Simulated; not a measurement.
# MnF3: parallel and opposed starts, part 2 of 2

Does MnF3 prefer parallel or opposed moments?

Plane-wave spin-polarised DFT; first run at LDA with U = 4 eV on Mn d; each input names its own settings.

So far, largest site moment (μB): step 2 (run 1 (ferro ++)) 3.46.

## 3. Run 2 (antiferro +−)

Level of this step: LDA with U = 4 eV on Mn d; plane-wave spin-polarised DFT, collinear, default PAW files, self-consistent single point.

Now an order with opposed moments, at the same cutoff and smearing.

To compare like with like, the orbital state of the lowest run so far is carried over.

File input.yaml:

```yaml
crystal:
  lattice:
    - [5.3287367692, 0.0, 0.0]
    - [0.0, 3.82871744, 0.0]
    - [-0.0009099417, 0.0, 5.362995982]
  atoms:
    - { symbol: Mn, position: [0.0, 0.5, 0.5], spin: 4.5 }
    - { symbol: Mn, position: [0.5, 0.5, 0.0], spin: -4.5 }
    - { symbol: F, position: [0.0, 0.0, 0.5] }
    - { symbol: F, position: [0.78905626, 0.5, 0.79111172] }
    - { symbol: F, position: [0.70938645, 0.5, 0.28968939] }
    - { symbol: F, position: [0.5, 0.0, 0.0] }
    - { symbol: F, position: [0.29061355, 0.5, 0.71031061] }
    - { symbol: F, position: [0.21094374, 0.5, 0.20888828] }
magnetization:
  spin_polarized: true
kpoints:
  mp_grid: { grid: [6, 8, 6] }
hamiltonian:
  xc: lda
  hubbard:
    occupation_matrices:
      a0_more:
        matrix:
          - [0.9113, -0.0606, 0.0, -0.1012, 0.0]
          - [-0.0606, 0.7793, 0.0, 0.0525, 0.0]
          - [0.0, 0.0, 0.9962, 0.0, 0.0]
          - [-0.1012, 0.0525, 0.0, 0.7855, 0.0]
          - [0.0, 0.0, 0.0, 0.0, 0.9962]
      a0_less:
        matrix:
          - [0.0956, 0.0192, 0.0, 0.0395, 0.0]
          - [0.0192, 0.1573, 0.0, -0.0132, 0.0]
          - [0.0, 0.0, 0.0696, 0.0, -0.0007]
          - [0.0395, -0.0132, 0.0, 0.1414, 0.0]
          - [0.0, 0.0, -0.0007, 0.0, 0.0698]
      a1_more:
        matrix:
          - [0.9102, 0.0706, 0.0, -0.0963, 0.0]
          - [0.0706, 0.7446, 0.0, -0.0577, 0.0]
          - [0.0, 0.0, 0.996, 0.0, 0.0]
          - [-0.0963, -0.0577, 0.0, 0.7906, 0.0]
          - [0.0, 0.0, 0.0, 0.0, 0.996]
      a1_less:
        matrix:
          - [0.1005, -0.0204, 0.0, 0.0389, 0.0]
          - [-0.0204, 0.1665, 0.0, 0.0139, 0.0]
          - [0.0, 0.0, 0.0726, 0.0, 0.0008]
          - [0.0389, 0.0139, 0.0, 0.1456, 0.0]
          - [0.0, 0.0, 0.0008, 0.0, 0.0728]
    sites:
      - { site: 0, l: d, u_eff: 4.0, starting_ns: [{ spin: up, occupation_matrix: a0_more }, { spin: down, occupation_matrix: a0_less }] }
      - { site: 1, l: d, u_eff: 4.0, starting_ns: [{ spin: up, occupation_matrix: a1_less }, { spin: down, occupation_matrix: a1_more }] }
    projectors: ortho-atomic
scf:
  occupations: { method: fermi_dirac, width: 0.05 }
  lower_state_search: "off"
checkpoint:
  write: ground.run
  compress: false
  write_wavefunctions: false
  write_every: 100000
output:
  write_density: true
  write_potential: true
  elf: true
  volumetric_format: npy
```

Command:

```bash
$ dft run input.yaml --threads 4 --pin off --max-ram 8192MiB --backend cpu --events-out ev --progress --plain --runs-dir out
```

Numbers of over 12 decimals in the logs are rounded to 6 here.

Output:

```text
[...]
Crystal: 8 atoms, lattice volume = 109.417 Å³
Basis set: ecut = 420 eV, 2101 PW (Γ)
Bands: 49, of which v1, the nominal top of the filled ones, is band 36 counted from 1 (35 counted from 0)
Symmetry: 4 space group operations
[...]
k-points: 100 of 288
[...]
Starting moments: Σ|m| = 9 μB on 2 of 8 sites
Starting magnetic order: compensated ferrimagnet; no operation exchanges its spin sublattices
[...]
SCF iter   1: F=—  HF=-12464.739828 eV  |F-HF|=—  |Δ(HF+E_count)|=         —  Δρ=3.07e-1 (↑3.02e-1 ↓3.07e-1)  dr2=3.30e2  dr2_m=1.61e1  M=-0.103 μB ∫|m|=4.437 μB  β_m=0.30  ethr=3.10e-3  ⟨swp⟩=6.2  Hψ=40708  notcnv=0  defer=31
[...]
SCF iter  41: F=-12442.474161 eV  HF=-12442.474161 eV  |F-HF|=2.01e-8  |Δ(HF+E_count)|=   7.09e-9  Δρ=4.00e-6 (↑3.55e-6 ↓4.00e-6)  dr2=2.81e-8  dr2_m=5.00e-9  M=0.597 μB ∫|m|=7.996 μB  ethr=1.23e-10  ⟨swp⟩=1.4  Hψ=26013  notcnv=0
SCF 1 converged in 41 iterations: F = -12442.474161 eV  dr2 = 2.81e-8
[...]
SCF converged after 41 iterations
an eigenvalue changed by more than its tolerance at an iteration that met the thresholds in force, so the SCF went on 1 time: the last check found none over its tolerance
Magnetization: 0.5967 μB (36.2984 up, 35.7016 down)
Absolute magnetization: 8.0079 μB (∫|ρ↑−ρ↓|, with the PAW one-centre terms)
[...]
Per-site moments (μB) at R_I (Å): [(3.546902, 0.789672972), (-3.094329, 0.785715), (-0.020269, 0.789672972), (0.034205, 0.785715), (0.015841, 0.788946), (-0.036588, 0.789672972), (0.015841, 0.788946), (0.034205, 0.785715)]
Free energy (F): -12442.474161 eV
[...]
Internal energy: -12442.459153 eV  (E = F + TS)
E sigma→0 (E₀):  -12442.466657 eV
Entropy (-TS):   -0.015008 eV (-1.876 meV/atom)
Fermi energy:    2.841055 eV
[...]
--- Specified on-site occupations, and those of the state reported ---
  electrons in the specified blocks: 9.9976 specified, 9.9928 found
  site 1 (l=d) ↓: largest change of an orbital's occupation 0.3038; electrons 4.4374 specified, 4.2210 found; spectral distance 0.3108
  site 0 (l=d) ↑: largest change of an orbital's occupation 0.1786; electrons 4.4685 specified, 4.5367 found; spectral distance 0.2022
[...]
--- Band table (eV; the first three rows and the last of 200) ---
  k-point 0 ↑: bands = [... 32 lower, 0.3200, 0.3458, 0.3824, 1.8424, 2.1149, 5.3800, 5.4158, 5.4969, ... 9 higher]
  k-point 1 ↑: bands = [... 32 lower, 0.4173, 0.4657, 0.5346, 1.9115, 2.2989, 5.3731, 5.4083, 5.4917, ... 9 higher]
  k-point 2 ↑: bands = [... 32 lower, 0.5222, 0.5905, 0.7551, 1.9889, 2.7022, 5.3587, 5.3904, 5.4814, ... 9 higher]
  k-point 99 ↓: bands = [... 32 lower, 0.5933, 0.7201, 0.7679, 2.8576, 3.3516, 7.2180, 7.2307, 7.2849, ... 9 higher]
Occupation matrices written to <dir>
```

Elapsed: 51 s, on 4 threads of Arm Neoverse V2, shared host; peak memory 1.1 GiB; 3.2 min of CPU time.

Site moment by atom:

```csv
atom,site moment (μB)
Mn1,3.55
Mn2,-3.09
F3,-0.02
F4,0.03
F5,0.02
F6,-0.04
F7,0.02
F8,0.03
```

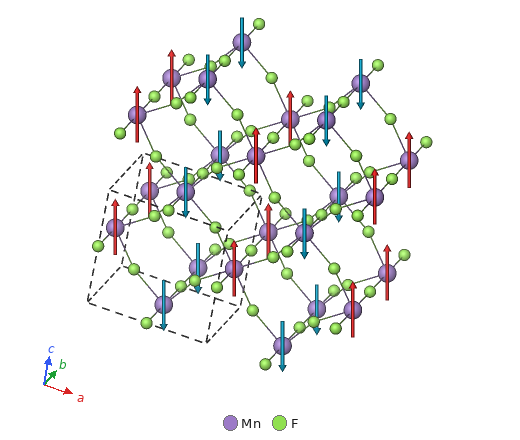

Site moment as arrows, the longest 3.55 μB. Up and down stand for the sign. Arrows give size and sign along the axis of quantisation, drawn up and down the page. The two directions have two colours. 2×2×2 cells are drawn. Some periodic images of atoms are drawn too.

The run ends ferrimagnetic, with moments up to 3.55 μB, 71.7 meV an atom above the first run in free energy.

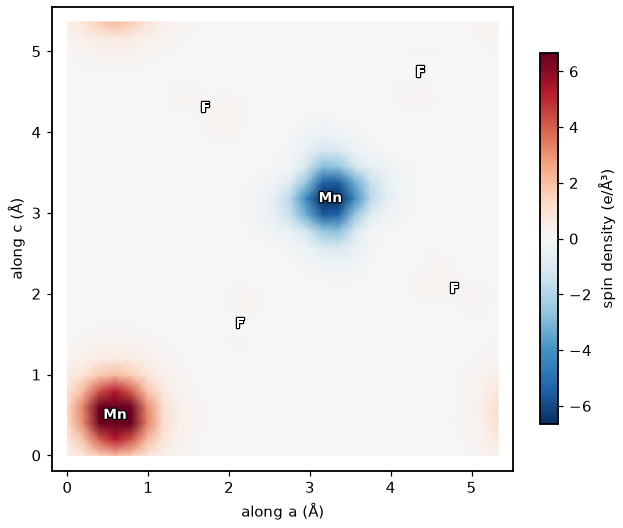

Spin density in the ac plane at fractional y = 0.500, with atoms of Mn and F within 0.2 Å of it. The map starts off the cell's origin, so that atoms lie inside it.

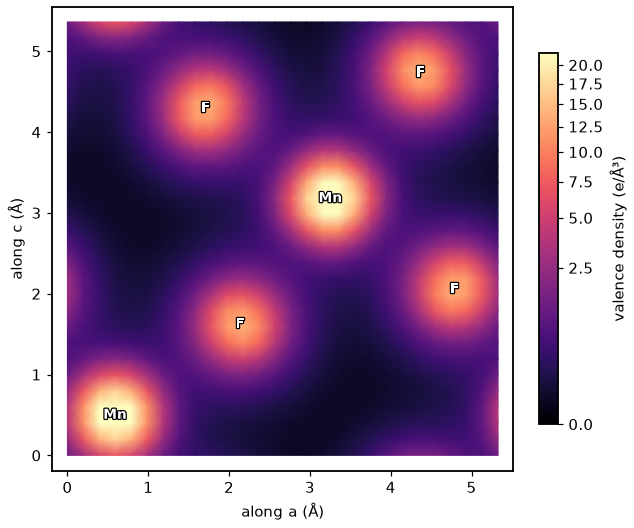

Valence density in the ac plane at fractional y = 0.500, with atoms of Mn and F within 0.2 Å of it. It is the smooth field of the valence electrons, not physical close to the nuclei. The map starts off the cell's origin, so that atoms lie inside it. The colour scale is stretched toward low values.

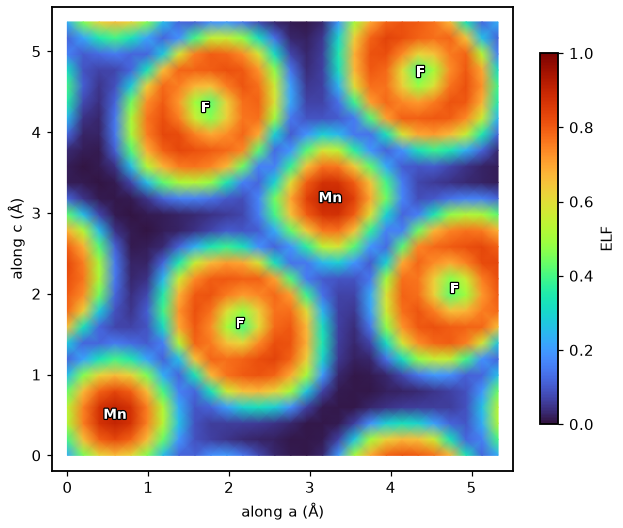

ELF in the ac plane at fractional y = 0.500, with atoms of Mn and F within 0.2 Å of it. It is the smooth field of the valence electrons, not physical close to the nuclei. The map starts off the cell's origin, so that atoms lie inside it.

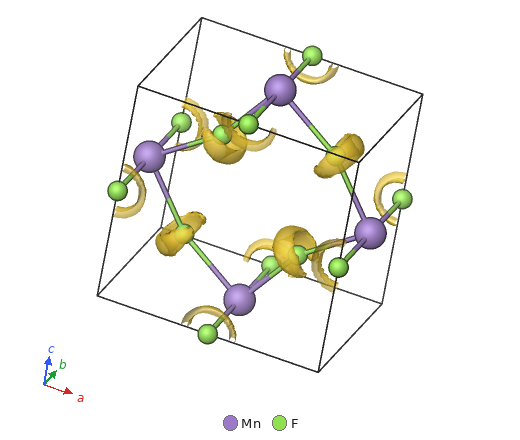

Surface of ELF = 0.82.

## 4. Run 3 (antiferro q=(1/2,1/2,0) +−+−)

Wavevectors q are in fractions of the reciprocal vectors of the first cell as typed.

To compare like with like, the orbital state of the lowest run so far is carried over.

This order needs a doubled cell of 16 atoms.

File input.yaml:

```yaml
crystal:
  lattice:
    - [10.6574735384, 0.0, 0.0]
    - [5.3287367692, 3.82871744, 0.0]
    - [-0.0009099417, 0.0, 5.362995982]
  atoms:
    - { symbol: Mn, position: [0.75, 0.5, 0.5], spin: 4.5 }
    - { symbol: Mn, position: [0.25, 0.5, 0.5], spin: -4.5 }
    - { symbol: Mn, position: [0.0, 0.5, 0.0], spin: 4.5 }
    - { symbol: Mn, position: [0.5, 0.5, 0.0], spin: -4.5 }
    - { symbol: F, position: [0.0, 0.0, 0.5] }
    - { symbol: F, position: [0.5, 0.0, 0.5] }
    - { symbol: F, position: [0.14452813, 0.5, 0.79111172] }
    - { symbol: F, position: [0.64452813, 0.5, 0.79111172] }
    - { symbol: F, position: [0.104693225, 0.5, 0.28968939] }
    - { symbol: F, position: [0.604693225, 0.5, 0.28968939] }
    - { symbol: F, position: [0.25, 0.0, 0.0] }
    - { symbol: F, position: [0.75, 0.0, 0.0] }
    - { symbol: F, position: [0.895306775, 0.5, 0.71031061] }
    - { symbol: F, position: [0.395306775, 0.5, 0.71031061] }
    - { symbol: F, position: [0.85547187, 0.5, 0.20888828] }
    - { symbol: F, position: [0.35547187, 0.5, 0.20888828] }
magnetization:
  spin_polarized: true
kpoints:
  mp_grid: { grid: [5, 10, 6] }
hamiltonian:
  xc: lda
  hubbard:
    occupation_matrices:
      a0_more:
        matrix:
          - [0.9113, -0.0606, 0.0, -0.1012, 0.0]
          - [-0.0606, 0.7793, 0.0, 0.0525, 0.0]
          - [0.0, 0.0, 0.9962, 0.0, 0.0]
          - [-0.1012, 0.0525, 0.0, 0.7855, 0.0]
          - [0.0, 0.0, 0.0, 0.0, 0.9962]
      a0_less:
        matrix:
          - [0.0956, 0.0192, 0.0, 0.0395, 0.0]
          - [0.0192, 0.1573, 0.0, -0.0132, 0.0]
          - [0.0, 0.0, 0.0696, 0.0, -0.0007]
          - [0.0395, -0.0132, 0.0, 0.1414, 0.0]
          - [0.0, 0.0, -0.0007, 0.0, 0.0698]
      a1_more:
        matrix:
          - [0.9102, 0.0706, 0.0, -0.0963, 0.0]
          - [0.0706, 0.7446, 0.0, -0.0577, 0.0]
          - [0.0, 0.0, 0.996, 0.0, 0.0]
          - [-0.0963, -0.0577, 0.0, 0.7906, 0.0]
          - [0.0, 0.0, 0.0, 0.0, 0.996]
      a1_less:
        matrix:
          - [0.1005, -0.0204, 0.0, 0.0389, 0.0]
          - [-0.0204, 0.1665, 0.0, 0.0139, 0.0]
          - [0.0, 0.0, 0.0726, 0.0, 0.0008]
          - [0.0389, 0.0139, 0.0, 0.1456, 0.0]
          - [0.0, 0.0, 0.0008, 0.0, 0.0728]
    sites:
      - { site: 0, l: d, u_eff: 4.0, starting_ns: [{ spin: up, occupation_matrix: a0_more }, { spin: down, occupation_matrix: a0_less }] }
      - { site: 1, l: d, u_eff: 4.0, starting_ns: [{ spin: up, occupation_matrix: a0_less }, { spin: down, occupation_matrix: a0_more }] }
      - { site: 2, l: d, u_eff: 4.0, starting_ns: [{ spin: up, occupation_matrix: a1_more }, { spin: down, occupation_matrix: a1_less }] }
      - { site: 3, l: d, u_eff: 4.0, starting_ns: [{ spin: up, occupation_matrix: a1_less }, { spin: down, occupation_matrix: a1_more }] }
    projectors: ortho-atomic
scf:
  occupations: { method: fermi_dirac, width: 0.05 }
  lower_state_search: "off"
checkpoint:
  write: ground.run
  compress: false
  write_wavefunctions: false
  write_every: 100000
```

Output:

```text
[...]
Crystal: 16 atoms, lattice volume = 218.834 Å³
Basis set: ecut = 420 eV, 4229 PW (Γ)
Bands: 98, of which v1, the nominal top of the filled ones, is band 72 counted from 1 (71 counted from 0)
Symmetry: 2 space group operations
[...]
k-points: 96 of 300 (time reversal used)
[...]
Starting moments: Σ|m| = 18 μB on 4 of 16 sites
[...]
Free energy (F): -24885.167978 eV
[...]
Internal energy: -24885.166156 eV  (E = F + TS)
E sigma→0 (E₀):  -24885.167067 eV
Entropy (-TS):   -0.001822 eV (-0.114 meV/atom)
Fermi energy:    2.704663 eV
[...]
--- Specified on-site occupations, and those of the state reported ---
  electrons in the specified blocks: 19.9952 specified, 19.9353 found
[...]
Occupation matrices written to <dir>
[key lines of the parts left out:]
SCF converged after 36 iterations
Magnetization: 0.0000 μB (72.0000 up, 72.0000 down)
```

The job ended after 3.2 min (4 threads; peak memory 2.8 GiB; 13 min of CPU time).

Site moment by atom:

```csv
atom,site moment (μB)
Mn1,3.37
Mn2,-3.37
Mn3,3.32
Mn4,-3.32
F5,0.00
F6,0.00
F7,-0.04
F8,0.04
F9,0.04
F10,-0.04
F11,0.00
F12,0.00
F13,-0.02
F14,0.02
F15,-0.01
F16,0.01
```

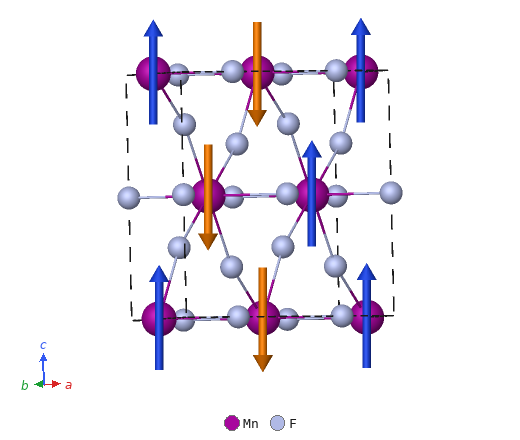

Site moment as arrows, the longest 3.37 μB. Up and down stand for the sign. Arrows give size and sign along the axis of quantisation, drawn up and down the page. The two directions have two colours. Bonds to atoms that aren't drawn are left out. Some periodic images of atoms are drawn too.

The run ends antiferromagnetic, with moments up to 3.37 μB, 57.9 meV an atom above the first run in free energy.

## 5. Run 4 (antiferro q=(1/2,0,0) +−+−)

A self-consistent run from these starting moments shows which magnetic state they lead to.

The shells start from the occupation matrices of the lowest run so far, in the hope that the orders share one orbital state.

The cell is doubled to 16 atoms to hold this order.

This run holds the same structure in another cell (b 6.562 → 3.829 Å, γ 35.7 → 90.0°).

input.yaml, the sections that differ from step 4:

```yaml
crystal:
  lattice:
    - [10.6574735384, 0.0, 0.0]
    - [0.0, 3.82871744, 0.0]
    - [-0.0009099417, 0.0, 5.362995982]
  atoms:
    - { symbol: Mn, position: [0.0, 0.5, 0.5], spin: 4.5 }
    - { symbol: Mn, position: [0.5, 0.5, 0.5], spin: -4.5 }
    - { symbol: Mn, position: [0.25, 0.5, 0.0], spin: 4.5 }
    - { symbol: Mn, position: [0.75, 0.5, 0.0], spin: -4.5 }
    - { symbol: F, position: [0.0, 0.0, 0.5] }
    - { symbol: F, position: [0.5, 0.0, 0.5] }
    - { symbol: F, position: [0.39452813, 0.5, 0.79111172] }
    - { symbol: F, position: [0.89452813, 0.5, 0.79111172] }
    - { symbol: F, position: [0.354693225, 0.5, 0.28968939] }
    - { symbol: F, position: [0.854693225, 0.5, 0.28968939] }
    - { symbol: F, position: [0.25, 0.0, 0.0] }
    - { symbol: F, position: [0.75, 0.0, 0.0] }
    - { symbol: F, position: [0.145306775, 0.5, 0.71031061] }
    - { symbol: F, position: [0.645306775, 0.5, 0.71031061] }
    - { symbol: F, position: [0.10547187, 0.5, 0.20888828] }
    - { symbol: F, position: [0.60547187, 0.5, 0.20888828] }
kpoints:
  mp_grid: { grid: [3, 8, 6] }
# magnetization, hamiltonian, scf, checkpoint: as in step 4
```

Output:

```text
[...]
Crystal: 16 atoms, lattice volume = 218.834 Å³
Basis set: ecut = 420 eV, 4235 PW (Γ)
Bands: 98, of which v1, the nominal top of the filled ones, is band 72 counted from 1 (71 counted from 0)
Symmetry: 2 space group operations
[...]
k-points: 50 of 144 (time reversal used)
[...]
Starting moments: Σ|m| = 18 μB on 4 of 16 sites
[...]
Free energy (F): -24885.709483 eV
[...]
Internal energy: -24885.696141 eV  (E = F + TS)
E sigma→0 (E₀):  -24885.702812 eV
Entropy (-TS):   -0.013342 eV (-0.834 meV/atom)
Fermi energy:    2.701234 eV
[...]
--- Specified on-site occupations, and those of the state reported ---
  electrons in the specified blocks: 19.9952 specified, 20.0004 found
[...]
Occupation matrices written to <dir>
[key lines of the parts left out:]
SCF converged after 17 iterations
Magnetization: 0.0000 μB (72.0000 up, 72.0000 down)
```

Wall time 51 s (4 threads); peak memory 1.7 GiB; 3.3 min of CPU time.

The run ends antiferromagnetic, with moments up to 3.44 μB, 24.1 meV an atom above the first run in free energy.

## 6. The states side by side

Lowest of the starts tried; no proof of the ground state. Ranking, by row:

```csv
typed order,final state,order kept,energy over the lowest (meV an atom),energy (meV a magnetic atom),largest moment (μB),net moment (μB a cell),atoms
ferro ++,ferromagnetic,yes,0,0,3.461,8,8
"antiferro q=(1/2,0,0) +-+-",antiferromagnetic,yes,24.08,96.32,3.441,0,16
"antiferro q=(1/2,1/2,0) +-+-",antiferromagnetic,yes,57.92,231.7,3.369,0,16
antiferro +-,ferrimagnetic,yes,71.65,286.6,3.547,0.597,8
```

## 7. Check by the couplings

Couplings from a run on the lowest state (constrained moments), the nearest shells, then any above a tenth of the largest J:

```csv
pair,distance (Å),mean J (meV),range within the shell (meV)
Mn–Mn,3.78,20.3,0.0068
Mn–Mn,3.83,22.9,0.60
Mn–Mn,5.33,0.132,0.025
Mn–Mn,5.36,0.129,0.027
Mn–Mn,5.38,-0.00215,0
Mn–Mn,6.56,0.00353,0
Mn–Mn,6.59,0.0035,0
Mn–Mn,7.56,0.743,0.13
```

With E = −Σ J e·e over ordered pairs, summed pair by pair out to 11.93 Å, the orders cost (meV a magnetic atom):

```csv
typed order,self-consistent,from the couplings
ferro ++,0.0,0.0
"antiferro q=(1/2,0,0) +-+-",96.3,87.0
"antiferro q=(1/2,1/2,0) +-+-",231.7,178.3
antiferro +-,286.6,161.3
```

## 8. Summary of results

```json
{"lowest state found": "ferromagnetic (typed ferro ++)", "largest site moment in that state": "3.46 μB", "net moment a cell in that state": "8 μB", "next state": "antiferromagnetic, 96.3 meV a magnetic atom higher"}
```

**Reading.** Of the runs that finished, the ferromagnetic state from the start «ferro ++» lies lowest, with moments up to 3.46 μB, 96 meV a magnetic atom below the next, an antiferromagnetic state. The couplings rank the orders otherwise than the self-consistent runs; why was not tested.

Caveats: The k meshes of the cells are not all equivalent, which blurs small differences. Only free energies at a smearing of 0.05 eV are compared; with states at the Fermi level the differences shift at zero width. Only 4 distinct collinear end states were compared; further patterns, canted and longer-period orders are not in the ranking. The cell is a computed entry of a database, at its computed volume; whether it is the phase that this substance takes at low temperature was not checked, so the results belong to this structure alone. This state has no gap, for one spin at least. Whether the real crystal is a metal was not checked: correlation or a distortion that this level or cell lacks can open a gap in such compounds, and a U can create order in a metal.

[Logs and program files are shortened in this print: banners, set-up blocks, solver, clock and traceback lines can be left out without a mark of their own.]

[Logs are printed without paths, hosts, clocks, repeated set-up lines and the standing remarks that a program may print on its own settings, such as how far it seeks lower states.]

[Hosts, paths, dates, database ids (printed as entryN), source tags and the programs' standing remarks are cut or masked in the printed files.]

[Where a cell is said to come from a database of computed structures, the database is the Materials Project.]
